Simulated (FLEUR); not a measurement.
System: ZrTiN₂, space group P4/mmm (No. 123).

Structure:
```yaml
crystal:
  lattice:
    - [3.15874, 0.00000, 0.00000]
    - [0.00000, 3.15874, 0.00000]
    - [0.00000, 0.00000, 4.45966]
  atoms:
    - { symbol: Zr, position: [0.00000, 0.00000, 0.00000] }
    - { symbol: Ti, position: [0.50000, 0.50000, 0.50000] }
    - { symbol: N, position: [0.50000, 0.50000, 0.00000] }
    - { symbol: N, position: [0.00000, 0.00000, 0.50000] }
```

Computed with FLEUR MaX-R8.1 (later development tree): all-electron LAPW DFT, no spin polarisation; energies at scaled volumes of the given cell, shape and fractions fixed, counted from the fit's minimum, third-order Birch-Murnaghan fit. Level: r2SCAN.

- k mesh: 8×8×6
- occupations: Fermi–Dirac
- smearing width: 0.05 eV
- potentials: all electron
- program settings: basis FLAPW, kmax 4.83 1/bohr

Predict the energy against volume. The volume takes the values 10.46, 10.68, 11.12, 11.57, 11.79 Å³/atom.

A third-order Birch–Murnaghan fit gives V0 = 10.93 Å³/atom, B0 = 270 GPa and B′ = 4.2. The energy is 18.26 meV/atom at volume 10.46 Å³/atom and 50.66 meV/atom at 11.79 Å³/atom; the lowest computed point is at volume 11.12 Å³/atom (2.95 meV/atom).

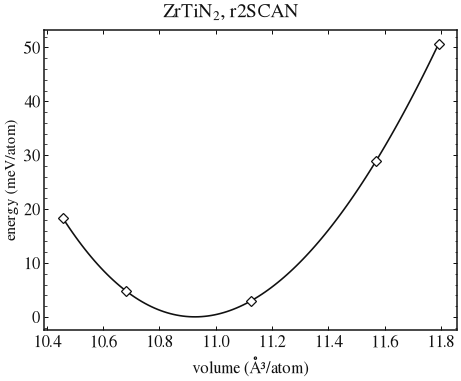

Caveats: shape and atomic fractions are frozen while scaling, which makes layered, chain and framework solids too stiff.
